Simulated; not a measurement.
# The refractive index n and extinction coefficient k of AgI

AgI, hexagonal, space group P6₃mc (No. 186); a = 4.555 Å and c = 7.469 Å. The response was computed with PBEsol, for independent particles, on a mesh of 9 × 9 × 5 k-points with the bands interpolated in between, with Gaussian lines of 0.17 eV full width. The curves follow from the dielectric function for the field along the optic axis.

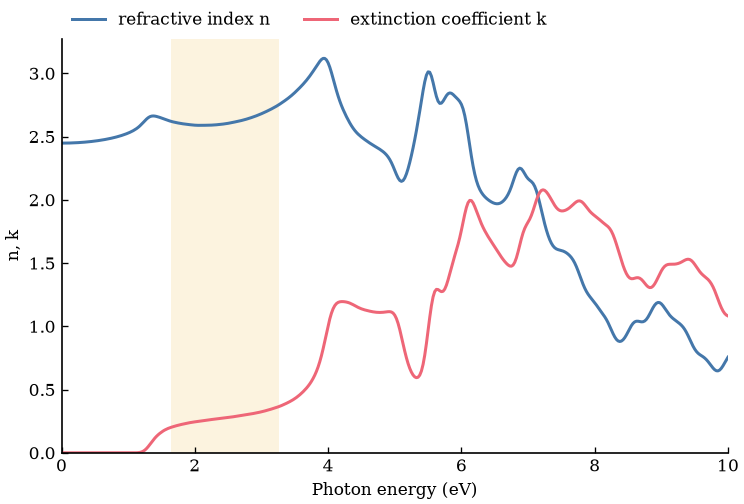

Far below the gap n is 2.45, and at 0.8 eV it has grown to 2.49. The smallest vertical gap is 1.23 eV. Visible light is shaded.

Excitons are missing, so measured absorption is stronger near its onset. Local fields are left out too. Two errors of the gap work against each other: PBEsol as a rule makes it too small, and leaving out spin–orbit coupling, which is sizeable for I, as a rule makes it too large.

The run (SCF, optical response and bands, PBEsol, AgI, 4 atoms, k-mesh 6×6×3, cutoff 420 eV, dense mesh 9×9×5) took 96 s on 4 threads of Arm Neoverse V1, shared host.
